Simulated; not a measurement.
# CH₄ (triplet): wave-function methods side by side at distance H1–H2 along a hydrogen transfer = 0.819 Å, cc-pVDZ, part 2 of 2

Gaussian basis; cc-pVDZ, core rule «outside noble gas», up to 1 orbitals frozen.

### 15 CASSCF and NEVPT2, 8 electrons in 8 orbitals

Contents of in.yaml:

```yaml
crystal:
  periodic: [false, false, false]
  atoms:
    - {symbol: H, position_ang: [-2.160863, 0.000000, 0.000000]}
    - {symbol: H, position_ang: [-1.341863, 0.000000, 0.000000]}
    - {symbol: C, position_ang: [0.192137, 0.000000, 0.000000]}
    - {symbol: H, position_ang: [0.606605, 0.000000, 0.996161]}
    - {symbol: H, position_ang: [0.606605, 0.000000, -0.996161]}
basis:
  gaussian: {orbitals: cc-pVDZ}
magnetization: {spin_polarized: false, initial_magnetization: 2}
correlation: {method: sc_nevpt2, electrons: outside_noble_gas, active_space: {window: {electrons: 8, orbitals: 8}, shells: [{species: C, l: s, shell: 2}, {species: C, l: p, shell: 2}, {species: H, l: s, shell: 1}]}}
```

On the command line:

```bash
$ dft run in.yaml --threads 1 --pin off --events-out ev --progress --plain --max-ram 2746MiB --backend cpu
```

Output:

```text
Functional definition: HF
  name "HF"
  cite "Fock, Z. Phys. 61, 126 (1930) doi:10.1007/BF01340294"
  parent pbe
  exchange = exact_x
  correlation = 0
588 factors; integrals over basis functions are off by at most 2.3e-7 eV
mean field evaluation 1: about -1088.2289 eV, gradient 1.1e1 eV
mean field evaluation 2: about -1088.2287 eV, gradient 1.1e1 eV
mean field evaluation 4: about -1088.9922 eV, gradient 1.4e0 eV
mean field evaluation 8: about -1089.0166 eV, gradient 1.7e-4 eV
mean field -1089.01663053 eV, -40.0206230102 hartree, gradient 2.1e-6 eV, S^2 2.000000; 0 other end points of the search recorded, 0 dependent functions left out
reference -1089.01663053 eV, -40.0206230102 hartree; 6, 4 occupied and 28, 30 virtual orbitals, 588 factors
state -1090.76997915 eV, -40.0850573833 hartree
state -1090.76997915 eV, -40.0850573833 hartree; corrected -1092.95989290 eV, -40.1655352292 hartree
Total energy: -1092.95989290 eV, -40.1655352292 hartree
Checks for a lower state left out: starts, orbital_swaps
```

It took 1.7 s on 1 thread of AMD EPYC 7R13, shared host.

From the report: 1,250 determinants; active occupations 1.98, 1.98, 1.97, 1.00, 1.00, 0.03, 0.02, 0.02.

### 16 Full CI

in.yaml, as its differences from that of step 15:

```diff
@@ -11,2 +11,2 @@
 magnetization: {spin_polarized: false, initial_magnetization: 2}
-correlation: {method: sc_nevpt2, electrons: outside_noble_gas, active_space: {window: {electrons: 8, orbitals: 8}, shells: [{species: C, l: s, shell: 2}, {species: C, l: p, shell: 2}, {species: H, l: s, shell: 1}]}}
+correlation: {method: fci, electrons: outside_noble_gas}
```

On the command line:

```bash
$ dft run in.yaml --threads 5 --pin off --events-out ev --progress --plain --max-ram 90624MiB --backend cuda --devices 0, --max-vram 75GiB
```

Output:

```text
Functional definition: HF
  name "HF"
  cite "Fock, Z. Phys. 61, 126 (1930) doi:10.1007/BF01340294"
  parent pbe
  exchange = exact_x
  correlation = 0
588 factors; integrals over basis functions are off by at most 2.3e-7 eV
mean field evaluation 1: about -1088.2289 eV, gradient 1.1e1 eV
mean field evaluation 2: about -1088.2287 eV, gradient 1.1e1 eV
mean field evaluation 4: about -1088.9922 eV, gradient 1.4e0 eV
mean field evaluation 8: about -1089.0166 eV, gradient 1.7e-4 eV
mean field -1089.01663053 eV, -40.0206230102 hartree, gradient 2.1e-6 eV, S^2 2.000000; 0 other end points of the search recorded, 0 dependent functions left out
mean field evaluation 16: about -1089.2659 eV, gradient 1.4e0 eV
1 core orbitals not correlated: weight in the atoms' cores, before any rotation towards them, 1.000 or more for the frozen orbitals, at most 0.000 for the correlated occupied ones
reference -1089.01663053 eV, -40.0206230102 hartree; 5, 3 occupied and 28, 30 virtual orbitals, 588 factors
state -1093.65018399 eV, -40.1909029591 hartree
Total energy: -1093.65018399 eV, -40.1909029591 hartree
```

Wall time 18 s (1 × H100 with 5 threads of AMD EPYC 7R13, shared host); peak host memory 0.88 GiB.

From the report: 418,187,200 determinants, symmetry B1.

### 17 Natural occupations

Natural occupations of the FCI state about the gap (report; correlated orbitals 1 to 10): 1.964, 1.958, 1.956, 0.993, 0.990, 0.029, 0.026, 0.021, 0.009, 0.008. The count of effectively unpaired electrons, Σ n²(2 − n)², is 2.03; a single determinant of this spin has 2.

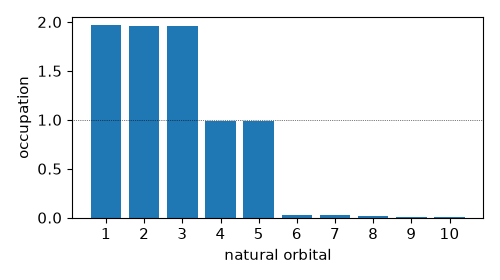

Natural occupations of the FCI state.

### 18 The ladder

The yardstick is full CI for this spin, exact in this basis with these frozen cores. Rows without a time come out of other runs: HF, MP2 and CCSD of CCSD(T), CCSDT of CCSDT(Q), CASSCF and MRCISD of the multireference runs.

Differences are taken before rounding.

```
          method  energy from the lowest RHF (meV)  from FCI (meV)         time
             RHF                               0.0         +4633.6             
             UHF                            -277.2         +4356.4             
            RMP2                           -3732.8          +900.7             
            UMP2                           -3756.1          +877.4             
            CISD                           -4343.0          +290.6       0.82 s
           RCCSD                           -4541.3           +92.3             
           UCCSD                           -4544.9           +88.6             
        RCCSD(T)                           -4616.1           +17.4       0.57 s
        UCCSD(T)                           -4616.5           +17.0       0.69 s
         BCCD(T)                           -4616.0           +17.5        0.7 s
          RCCSDT                           -4630.4            +3.2             
          UCCSDT                           -4631.2            +2.3             
          CISDTQ                           -4627.3            +6.2  2.2 s (GPU)
       RCCSDT(Q)                           -4633.4            +0.2        5.5 s
       UCCSDT(Q)                           -4634.2            -0.6        4.6 s
         RCCSDTQ                           -4633.6            -0.1    7 s (GPU)
         UCCSDTQ                           -4634.4            -0.9  7.5 s (GPU)
     CASSCF pair                            -622.8         +4010.8             
     NEVPT2 pair                           -3825.6          +808.0       0.21 s
     MRCISD pair                           -4401.5          +232.1             
   MRCISD+Q pair                           -4625.1            +8.5       0.61 s
  CASSCF valence                           -1753.4         +2880.2             
  NEVPT2 valence                           -3943.3          +690.3        1.7 s
  MRCISD valence                           -4507.8          +125.8             
MRCISD+Q valence                           -4619.9           +13.7        2.3 s
             FCI                           -4633.6               0   18 s (GPU)
```

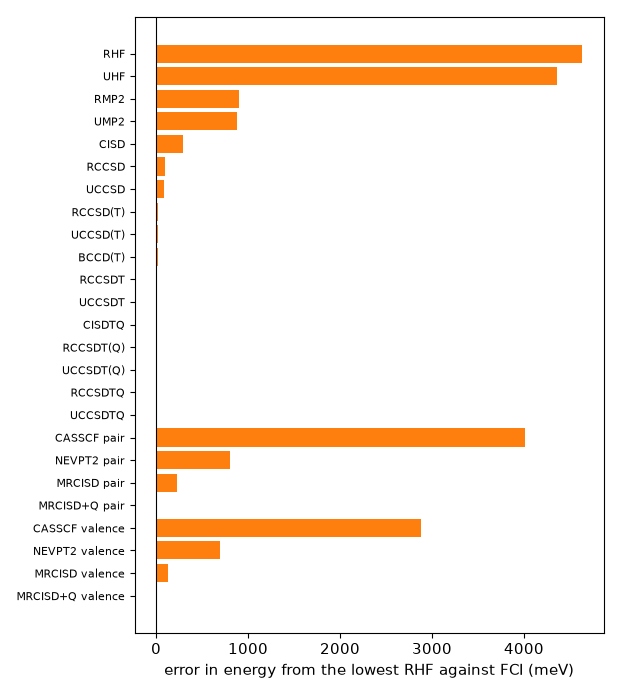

Error of each method against FCI.

Some runs used a GPU and others CPU threads alone; cost is compared among the CPU runs only.

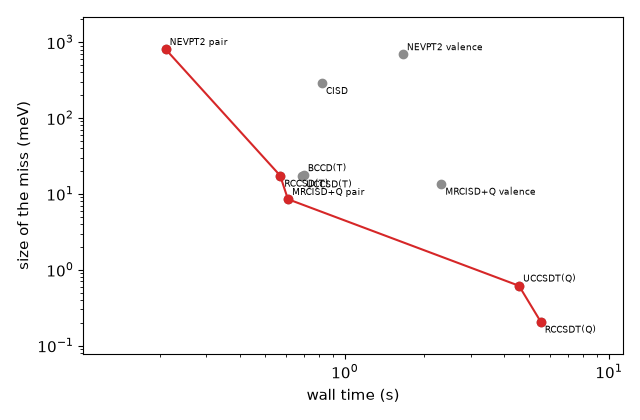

Accuracy for the time spent; red marks the levels that beat every quicker one drawn. Times are from a shared host.

### 19 Results

The summary covers parts 1 to 2.

```
                         quantity                                                                                                                         value
         FCI below the RHF energy                                                                                                                    -4.6336 eV
                    RMP2 from FCI                                                                                                                    +900.7 meV
                    UMP2 from FCI                                                                                                                    +877.4 meV
                   RCCSD from FCI                                                                                                                     +92.3 meV
                RCCSD(T) from FCI                                                                                                                     +17.4 meV
                UCCSD(T) from FCI                                                                                                                     +17.0 meV
               RCCSDT(Q) from FCI                                                                                                                      +0.2 meV
               UCCSDT(Q) from FCI                                                                                                                      -0.6 meV
             NEVPT2 pair from FCI                                                                                                                    +808.0 meV
           MRCISD+Q pair from FCI                                                                                                                      +8.5 meV
          NEVPT2 valence from FCI                                                                                                                    +690.3 meV
levels within 1 kcal/mol (43 meV)  RCCSD(T), UCCSD(T), BCCD(T), RCCSDT, UCCSDT, CISDTQ, RCCSDT(Q), UCCSDT(Q), RCCSDTQ, UCCSDTQ, MRCISD+Q pair, MRCISD+Q valence
                    T1 diagnostic                                                                                                                         0.029
   effectively unpaired electrons                                                                                                                          2.03
```

RCCSD(T) lands +17.4 meV from the yardstick (0.4 % of the correlation energy). One determinant dominates. Of the multireference levels listed MRCISD+Q pair comes nearest in total energy (+8.5 meV), which doesn't show that its space is the better one. These misses are within one basis, not against nature; the frozen cores of restricted and unrestricted runs differ, which can shift their rows.

For cost: RCCSDT(Q) gets within 0.2 meV in 5.5 s; the quickest level in the cost chart, NEVPT2 pair, takes 0.21 s and misses by 808.0 meV.
